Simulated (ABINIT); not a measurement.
# WO3 (Pm-3m): G0W0 with ABINIT, start to end, part 2 of 3

Aim: the G0W0 gap of WO3 (Pm-3m) on PBEsol, step by step.

ABINIT 10.8.3; PBEsol and many-body steps on it, plane waves. Known limits of the many-body steps: not at the basis limit; no spin-orbit coupling; coarse k mesh.

So far. Step 2 (Ground state): The gap is indirect, with the least direct gap 1.05 eV higher.

## (3) Bands along the symmetry lines

Level of this step: DFT, PBEsol, plane waves, norm-conserving pseudopotentials (ABINIT).

The cheap functional maps the bands first; the places of the edges decide which points the dearer methods must see.

Input file run.abi:

```
acell 3*1.0 Angstrom
rprim 
  3.806204750000 0.000000000000 0.000000000000
  0.000000000000 3.806204750000 0.000000000000
  0.000000000000 0.000000000000 3.806204750000
ntypat 2
znucl 74 8
natom 4
typat 1 2 2 2
xred 
  0.000000000000 0.000000000000 0.000000000000
  0.000000000000 0.000000000000 0.500000000000
  0.000000000000 0.500000000000 0.000000000000
  0.500000000000 0.000000000000 0.000000000000
pp_dirpath "pseudos"
pseudos "W.upf, O.upf"
ecut 36
iscf -2
irdden 1
kptopt 0
nkpt 50
kpt 
  0.00000000 0.00000000 0.00000000
  0.00000000 0.06250000 0.00000000
  0.00000000 0.12500000 0.00000000
  0.00000000 0.18750000 0.00000000
  0.00000000 0.25000000 0.00000000
  0.00000000 0.31250000 0.00000000
  0.00000000 0.37500000 0.00000000
  0.00000000 0.43750000 0.00000000
  0.00000000 0.50000000 0.00000000
  0.06250000 0.50000000 0.00000000
  0.12500000 0.50000000 0.00000000
  0.18750000 0.50000000 0.00000000
  0.25000000 0.50000000 0.00000000
  0.31250000 0.50000000 0.00000000
  0.37500000 0.50000000 0.00000000
  0.43750000 0.50000000 0.00000000
  0.50000000 0.50000000 0.00000000
  0.43750000 0.43750000 0.00000000
  0.37500000 0.37500000 0.00000000
  0.31250000 0.31250000 0.00000000
  0.25000000 0.25000000 0.00000000
  0.18750000 0.18750000 0.00000000
  0.12500000 0.12500000 0.00000000
  0.06250000 0.06250000 0.00000000
  0.00000000 0.00000000 0.00000000
  0.06250000 0.06250000 0.06250000
  0.12500000 0.12500000 0.12500000
  0.18750000 0.18750000 0.18750000
  0.25000000 0.25000000 0.25000000
  0.31250000 0.31250000 0.31250000
  0.37500000 0.37500000 0.37500000
  0.43750000 0.43750000 0.43750000
  0.50000000 0.50000000 0.50000000
  0.43750000 0.50000000 0.43750000
  0.37500000 0.50000000 0.37500000
  0.31250000 0.50000000 0.31250000
  0.25000000 0.50000000 0.25000000
  0.18750000 0.50000000 0.18750000
  0.12500000 0.50000000 0.12500000
  0.06250000 0.50000000 0.06250000
  0.00000000 0.50000000 0.00000000
  0.50000000 0.50000000 0.50000000
  0.50000000 0.50000000 0.43750000
  0.50000000 0.50000000 0.37500000
  0.50000000 0.50000000 0.31250000
  0.50000000 0.50000000 0.25000000
  0.50000000 0.50000000 0.18750000
  0.50000000 0.50000000 0.12500000
  0.50000000 0.50000000 0.06250000
  0.50000000 0.50000000 0.00000000
istwfk *1
nband 27
nbdbuf 6
tolwfr 1e-07
nstep 50
prtwf 0
prtvol 0
indata_prefix "in"
outdata_prefix "out"
tmpdata_prefix "tmp"
```

Started as:

```bash
OMP_NUM_THREADS=1 mpirun -n 4 abinit run.abi > log
```

Numbers of over 12 decimals in the logs are rounded to 6 here.

Output:

```text
.Version 10.8.3 of ABINIT. v10.8.2 released Aug 2026.

 Symmetries : space group Pm -3 m (#221); Bravais cP (primitive cubic)
[... echo of the input left out ...]
== DATASET  1 ==================================================================
-   mpi_nproc: 4, omp_nthreads: 1 (-1 if OMP is not activated)

--- !DatasetInfo
iteration_state: {dtset: 1, }
dimensions: {natom: 4, nkpt: 50, mband: 27, nsppol: 1, nspinor: 1, nspden: 1, mpw: 3887, }
cutoff_energies: {ecut:  36.0, pawecutdg:  -1.0, }
electrons: {nelect:   3.20000000E+01, charge:   0.00000000E+00, occopt:   1.00000000E+00, tsmear:   1.00000000E-02, }

 Real(R)+Recip(G) space primitive vectors, cartesian coordinates (Bohr,Bohr^-1):
 R(1)=  7.1926846  0.0000000  0.0000000  G(1)=  0.1390301  0.0000000  0.0000000
 R(2)=  0.0000000  7.1926846  0.0000000  G(2)=  0.0000000  0.1390301  0.0000000
 R(3)=  0.0000000  0.0000000  7.1926846  G(3)=  0.0000000  0.0000000  0.1390301
 Unit cell volume ucvol=  3.7211146E+02 bohr^3
 Angles (23,13,12)=  9.00000000E+01  9.00000000E+01  9.00000000E+01 degrees

 getcut: wavevector=  0.0000  0.0000  0.0000  ngfft=  40  40  40
         ecut(hartree)=     36.000   => boxcut(ratio)=   2.05898

--- Pseudopotential description ------------------------------------------------
- W Generated using ONCVPSP code by D. R. Hamann
- 74.00000  14.00000  180301                  znucl, zion, pspdat
12 -116133 3 -1 1396                          pspcod,pspxc,lmax,lloc,mmax
     nproj     2     2     2     2
  pspatm : epsatm=   11.51367016
         --- l  ekb(1:nproj) -->
             0   13.027742    1.852033
             1    9.109631    1.414397
             2    4.487527    0.514612
[...]
pspatm: atomic psp has been read  and splines computed

- O Generated using ONCVPSP code by D. R. Hamann
-  8.00000   6.00000  180301                  znucl, zion, pspdat
12 -116133 2 -1 936                           pspcod,pspxc,lmax,lloc,mmax
     nproj     2     2     1     0
  pspatm : epsatm=    6.22910120
         --- l  ekb(1:nproj) -->
[...]
2   -1.335834
 pspatm: atomic psp has been read  and splines computed

--------------------------------------------------------------------------------

================================================================================
 prteigrs : about to open file out_EIG
 Non-SCF case, kpt    1 (  0.00000  0.00000  0.00000), residuals and eigenvalues=
  6.11E-08  2.63E-08  4.28E-08  8.66E-08  9.71E-08  1.81E-08  8.87E-08  1.16E-08
  1.92E-08  6.79E-08  2.34E-08  2.80E-08  4.19E-08  7.36E-08  4.64E-08  5.00E-08
  1.78E-08  6.32E-08  6.19E-08  4.82E-08  6.60E-08  6.10E-08  8.21E-07  1.96E-08
[...]
-2.6116E+00 -1.2957E+00 -1.2957E+00 -1.2957E+00 -5.3639E-01 -5.0646E-01
 -5.0646E-01  2.2073E-02  2.2073E-02  2.2073E-02  9.3558E-02  9.3558E-02
[...]
Non-SCF case, kpt    3 (  0.00000  0.12500  0.00000), residuals and eigenvalues=
[...]
Non-SCF case, kpt   49 (  0.50000  0.50000  0.06250), residuals and eigenvalues=
[...]
Non-SCF case, kpt   50 (  0.50000  0.50000  0.00000), residuals and eigenvalues=
[...]
5.4090E-02  6.6431E-02  6.6431E-02  1.3636E-01  2.8818E-01  2.8818E-01
  3.3845E-01  3.9715E-01  5.3211E-01  5.9035E-01  5.9035E-01  5.9741E-01
[...]
--- !ResultsGS
iteration_state: {dtset: 1, }
comment   : Summary of ground state results
lattice_vectors:
- [  7.1926846,   0.0000000,   0.0000000, ]
- [  0.0000000,   7.1926846,   0.0000000, ]
- [  0.0000000,   0.0000000,   7.1926846, ]
lattice_lengths: [   7.19268,    7.19268,    7.19268, ]
lattice_angles: [ 90.000,  90.000,  90.000, ] # degrees, (23, 13, 12)
lattice_volume:   3.7211146E+02
convergence: {deltae:  0.000E+00, res2:  0.000E+00, residm:  9.973E-08, diffor:  0.000E+00, }
etotal    :  -1.25361298E+02
entropy   :   0.00000000E+00
fermie    :   1.36784901E-01
cartesian_stress_tensor: null
pressure_GPa: null
xred      :
- [  0.0000E+00,   0.0000E+00,   0.0000E+00,  W]
- [  0.0000E+00,   0.0000E+00,   5.0000E-01,  O]
- [  0.0000E+00,   5.0000E-01,   0.0000E+00,  O]
- [  5.0000E-01,   0.0000E+00,   0.0000E+00,  O]
cartesian_forces: null
force_length_stats: {min: null, max: null, mean: null, }

 Integrated electronic density in atomic spheres:
 ------------------------------------------------
 Atom  Sphere_radius  Integrated_density
[...]
================================================================================

 ----iterations are completed or convergence reached----

 Mean square residual over all n,k,spin=   46.462E-09; max=  99.735E-09
 reduced coordinates (array xred) for    4 atoms
[...]
cartesian coordinates (angstrom) at end:
    1      0.000000     0.000000     0.000000
    2      0.000000     0.000000     1.903102
    3      0.000000     1.903102     0.000000
    4      1.903102     0.000000     0.000000
 length scales=  1.889726125908  1.889726125908  1.889726125908 bohr
              =  1.000000000000  1.000000000000  1.000000000000 angstroms
 prteigrs : about to open file out_EIG
 Eigenvalues (hartree) for nkpt=  50  k points:
 kpt#   1, nband= 27, wtk=  1.00000, kpt=  0.0000  0.0000  0.0000 (reduced coord)
[...]
kpt#   2, nband= 27, wtk=  1.00000, kpt=  0.0000  0.0625  0.0000 (reduced coord)
[...]
kpt#   3, nband= 27, wtk=  1.00000, kpt=  0.0000  0.1250  0.0000 (reduced coord)
[...]
kpt#  49, nband= 27, wtk=  1.00000, kpt=  0.5000  0.5000  0.0625 (reduced coord)
[...]
0.67304    0.69716    0.73958
 kpt#  50, nband= 27, wtk=  1.00000, kpt=  0.5000  0.5000  0.0000 (reduced coord)
[...]
-0.11553   -0.06555    0.00761    0.00761    0.05409    0.06643    0.06643    0.13636
   0.28818    0.28818    0.33845    0.39715    0.53211    0.59035    0.59035    0.59741
   0.67193    0.70101    0.73686

== END DATASET(S) ==============================================================
================================================================================

 -outvars: echo values of variables after computation  --------
            nband          27
             nkpt          50
          spgroup         221
 [... the other variables as echoed above ...]

 Calculation completed.
```

Elapsed: 25 s, on 4 MPI ranks of Arm Neoverse V1, shared host; peak memory 0.32 GiB.

This step gave:

| Property | Result |
| --- | --- |
| gap | 0.5856 eV |
| k of the valence top | 0.5, 0.5, 0.5 |
| k of the conduction bottom | 0, 0, 0 |
| least direct gap | 1.637 eV |

The gap is 0.586 eV, as in the run before at this level.

The electronic bands at the labelled points (eV, zero at the top of the highest filled band):

```csv
point,band 13,band 14,band 15,band 16,band 17,band 18,band 19,band 20
Γ,-1.18,-1.05,-1.05,-1.05,0.59,0.59,0.59,5.62
X,-2.46,-1.47,-1.07,-1.07,0.64,4.10,4.10,5.63
M,-2.25,-1.91,-1.91,-0.01,4.12,4.12,5.49,7.08
Γ,-1.18,-1.05,-1.05,-1.05,0.59,0.59,0.59,5.62
R,-5.41,0.00,0.00,0.00,5.51,5.51,5.51,9.14
X,-2.46,-1.47,-1.07,-1.07,0.64,4.10,4.10,5.63
jump to R,-5.41,0.00,0.00,0.00,5.51,5.51,5.51,9.14
M,-2.25,-1.91,-1.91,-0.01,4.12,4.12,5.49,7.08
```

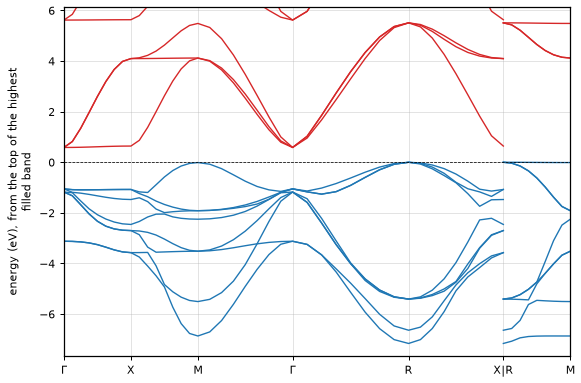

Electronic bands along the path; lines of filled and empty bands in two colours.

## (4) Empty states on the mesh, 4×4×4 mesh, 213 bands

The sums over transitions need many empty states on a uniform mesh; this step solves for them.

Input file run.abi:

```
acell 3*1.0 Angstrom
rprim 
  3.806204750000 0.000000000000 0.000000000000
  0.000000000000 3.806204750000 0.000000000000
  0.000000000000 0.000000000000 3.806204750000
ntypat 2
znucl 74 8
natom 4
typat 1 2 2 2
xred 
  0.000000000000 0.000000000000 0.000000000000
  0.000000000000 0.000000000000 0.500000000000
  0.000000000000 0.500000000000 0.000000000000
  0.500000000000 0.000000000000 0.000000000000
pp_dirpath "pseudos"
pseudos "W.upf, O.upf"
ecut 36
ngkpt 4 4 4
nshiftk 1
shiftk 0 0 0
kptopt 1
chksymbreak 0
irdden 1
istwfk *1
nband 213
prtvol 0
optdriver 6
gwr_task "HDIAGO"
paral_kgb 0
occopt 1
indata_prefix "in"
outdata_prefix "out"
tmpdata_prefix "tmp"
```

Output:

```text
[banner, memory and clock lines left out]
.Version 10.8.3 of ABINIT. v10.8.2 released Aug 2026.

 Symmetries : space group Pm -3 m (#221); Bravais cP (primitive cubic)
[... echo of the input left out ...]
== DATASET  1 ==================================================================
-   mpi_nproc: 4, omp_nthreads: 1 (-1 if OMP is not activated)

--- !DatasetInfo
iteration_state: {dtset: 1, }
dimensions: {natom: 4, nkpt: 10, mband: 213, nsppol: 1, nspinor: 1, nspden: 1, mpw: 3887, }
cutoff_energies: {ecut:  36.0, pawecutdg:  -1.0, }
electrons: {nelect:   3.20000000E+01, charge:   0.00000000E+00, occopt:   1.00000000E+00, tsmear:   1.00000000E-02, }

.Using double precision arithmetic; gwpc =  8

- Reading GS density from: in_DEN

--- Pseudopotential description ------------------------------------------------
- W Generated using ONCVPSP code by D. R. Hamann
- 74.00000  14.00000  180301                  znucl, zion, pspdat
12 -116133 3 -1 1396                          pspcod,pspxc,lmax,lloc,mmax
     nproj     2     2     2     2
  pspatm : epsatm=   11.51367016
         --- l  ekb(1:nproj) -->
             0   13.027742    1.852033
             1    9.109631    1.414397
             2    4.487527    0.514612
             3   47.292176    0.887489
 pspatm: atomic psp has been read  and splines computed

- O Generated using ONCVPSP code by D. R. Hamann
-  8.00000   6.00000  180301                  znucl, zion, pspdat
12 -116133 2 -1 936                           pspcod,pspxc,lmax,lloc,mmax
     nproj     2     2     1     0
  pspatm : epsatm=    6.22910120
         --- l  ekb(1:nproj) -->
             0    6.050032    0.820363
             1   -4.739617   -1.153841
             2   -1.335834
 pspatm: atomic psp has been read  and splines computed

   9.66431160E+02                                ecore*ucvol(ha*bohr**3)

 Total charge density [el/Bohr^3]
)     Maximum=    9.3318E-01  at reduced coord.    0.5000    0.9500    0.9500
)     Minimum=    3.0287E-04  at reduced coord.    0.5000    0.5000    0.5000
   Integrated=    3.2000E+01

 === KS gaps after direct diagonalization ===
 Indirect band gap semiconductor
 Fundamental gap:     0.585 (eV)
   VBM:     3.722 (eV) at k: [ 5.0000E-01,  5.0000E-01,  5.0000E-01]
   CBM:     4.307 (eV) at k: [ 0.0000E+00,  0.0000E+00,  0.0000E+00]
 Direct gap:         1.637 (eV) at k: [ 0.0000E+00,  0.0000E+00,  0.0000E+00]

== END DATASET(S) ==============================================================

 -outvars: echo values of variables after computation  --------
           etotal      0.0000000000E+00
            nband         213
             nkpt          10
          spgroup         221
 [... the other variables as echoed above ...]

 Calculation completed.
```

Elapsed: 2.2 min, on 4 MPI ranks; peak memory 3.4 GiB.

This step gave:

```
gap                                                           : 0.5854 eV
k of the valence top                                          : 0.5, 0.5, 0.5
k of the conduction bottom                                    : 0, 0, 0
least direct gap                                              : 1.637 eV
k points computed                                             : 10
lowest point of the top converged band, above the valence top : 121.7500 eV
```

On this mesh the gap is 0.585 eV.

## (5) Screening, 4×4×4 mesh, 205 bands, screening to 179.6 eV

The RPA dielectric matrix is built and inverted for each q.

This step: RPA screening on PBEsol, plane waves, norm-conserving pseudopotentials.

Changes to run.abi since step 4:

```diff
@@ -22,10 +22,11 @@
 chksymbreak 0
-irdden 1
 istwfk *1
-nband 213
-prtvol 0
-optdriver 6
-gwr_task "HDIAGO"
-paral_kgb 0
 occopt 1
+irdwfk 1
+optdriver 3
+nband 205
+ecuteps 6.6
+inclvkb 2
+awtr 1
+symchi 1
 indata_prefix "in"
```

Output:

```text
.Version 10.8.3 of ABINIT. v10.8.2 released Aug 2026.

 Symmetries : space group Pm -3 m (#221); Bravais cP (primitive cubic)
[... echo of the input left out ...]
== DATASET  1 ==================================================================
-   mpi_nproc: 4, omp_nthreads: 1 (-1 if OMP is not activated)

--- !DatasetInfo
iteration_state: {dtset: 1, }
dimensions: {natom: 4, nkpt: 10, mband: 205, nsppol: 1, nspinor: 1, nspden: 1, mpw: 3887, }
cutoff_energies: {ecut:  36.0, pawecutdg:  -1.0, }
electrons: {nelect:   3.20000000E+01, charge:   0.00000000E+00, occopt:   1.00000000E+00, tsmear:   1.00000000E-02, }

 SCREENING: Calculation of the susceptibility and dielectric matrices

 Based on a program developped by R.W. Godby, V. Olevano, G. Onida, and L. Reining.
 Incorporated in ABINIT by V. Olevano, G.-M. Rignanese, and M. Torrent.
.Using double precision arithmetic ; gwpc =  8

[... cell and pseudopotentials left out ...]
--------------------------------------------------------------------------------

 ==== K-mesh for the wavefunctions ====
 Number of points in the irreducible wedge :    10
[... list of points left out ...]
 Together with 48 symmetry operations and time-reversal symmetry
 yields    64 points in the full Brillouin Zone.

 ==== Q-mesh for the screening function ====
 Number of points in the irreducible wedge :    10
[... list of points left out ...]
 Together with 48 symmetry operations and time-reversal symmetry
 yields    64 points in the full Brillouin Zone.

 setmesh: FFT mesh size selected  =    27x   27x   27
          total number of points  =        19683

 vcoul_init : cutoff-mode = AUXILIARY_FUNCTION
 q-points for optical limit:   1
     1)      0.000010    0.000020    0.000030

- screening: taking advantage of time-reversal symmetry
- Maximum band index for partially occupied states nbvw = 16
- Remaining bands to be divided among processors   nbcw = 189
- Number of bands treated by each node ~47

 Number of electrons calculated from density =   32.0000; Expected =   32.0000
 average of density, n =  0.085996
 r_s =    1.4054
 omega_plasma =   28.2875 [eV]

 calculating chi0 at frequencies [eV] :
  1    0.000000E+00    0.000000E+00
  2    0.000000E+00    2.828747E+01

--------------------------------------------------------------------------------
  q-point number  1        q = ( 0.000000, 0.000000, 0.000000) [r.l.u.]
--------------------------------------------------------------------------------
[... chi0 elements left out ...]
 For q-point:  0.000010 0.000020 0.000030
  dielectric constant =  15.7234
  dielectric constant without local fields =  16.4297

  Average fulfillment of the sum rule on Im[epsilon] for q-point    1 :     83.89  [%]
[... wings left out ...]
  q-point number  2        q = ( 0.250000, 0.000000, 0.000000) [r.l.u.]
--------------------------------------------------------------------------------
[... chi0 elements left out ...]
  Average fulfillment of the sum rule on Im[epsilon] for q-point    2 :     92.21  [%]

 [... 8 further q-points ...]
```

Wall time 2.2 min (4 MPI ranks); peak memory 1.4 GiB; 9 min of CPU time.

This step gave:

```
ε∞ with local fields, on this mesh, along the program's q direction : 15.72
the same without local fields                                       : 16.43
plasma frequency                                                    : 28.29 eV
plane waves in the screening matrix                                 : 305
```

Local fields lower ε∞ by 4 %. On a Γ-centred mesh this coarse the value itself is usually too large, while a short band sum pulls it down.

(Continued in part 3 of 3.)

[Paths, hosts, dates, memory and timing lines, banners, echoed tables and standing remarks are left out of the program output.]

[Logs are printed without paths, hosts, clocks, repeated set-up lines and the standing remarks that a program may print on its own settings, such as how far it seeks lower states.]

[Runs of the session that timed out or met a known fault of the program may be left out.]

[Hosts, paths, dates, database ids (printed as entryN), source tags and the programs' standing remarks are cut or masked in the printed files.]

[G0W0 gaps are taken among the corrected bands and points alone; a level outside them can change the order at an edge.]

[Where the unnamed code stands beside ABINIT at settings called matched, ABINIT's density can come from a denser mesh and the files from another edition; pairs whose starting gaps differed by over 0.03 eV were left out, so agreement reads better than it is.]
